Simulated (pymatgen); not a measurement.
# KCo₂S₂: X-ray and neutron lines compared

KCo₂S₂ in the tetragonal space group I4/mmm; a = 3.673 Å and c = 13.655 Å (computed by DFT). Both patterns were computed from this one structure by kinematic theory, for Co Kα radiation (1.7903 Å) and neutrons of 1 Å (nuclear scattering alone). The axis Q = 4π sin θ/λ doesn’t depend on the wavelength, so lines of the same planes stand at the same place.

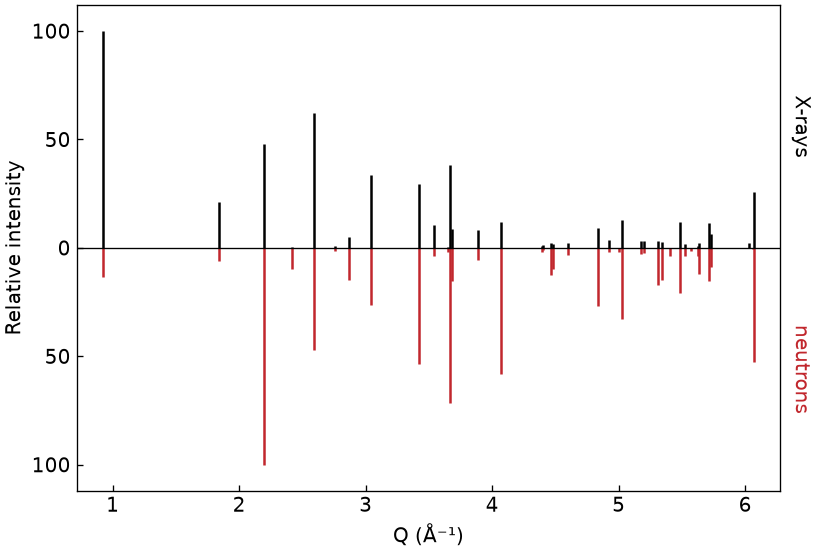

In the range that both cover, (002) (d = 6.828 Å) is the strongest line with X-rays and (103) (d = 2.859 Å) with neutrons. (103) goes from 48 % with X-rays to 100 % with neutrons. (002) goes from 100 % with X-rays to 14 % with neutrons. X-rays scatter from electrons, so Co with 27 of them outweighs S with 16, and the atoms' scattering falls off towards high Q. Neutrons scatter from nuclei, without such a fall-off, and with scattering lengths that have nothing to do with the number of electrons: 2.5 fm for Co, 3.7 fm for K and 2.8 fm for S. The X-ray pattern was computed with the atoms at rest, the neutron pattern with a B factor of 0.3 Å². Both patterns are scaled to their strongest line in the range shown; lines under about 0.5 % are missing. The structure is taken as given: this run doesn't tell whether it is the form that the compound takes at room conditions.

Run times and hardware (pymatgen, KCo2S2), all on 1 thread of Arm Neoverse V2, shared host:

| run | wall time |
| --- | --- |
| X-ray powder pattern | 1.4 s |
| neutron powder pattern | 1.4 s |
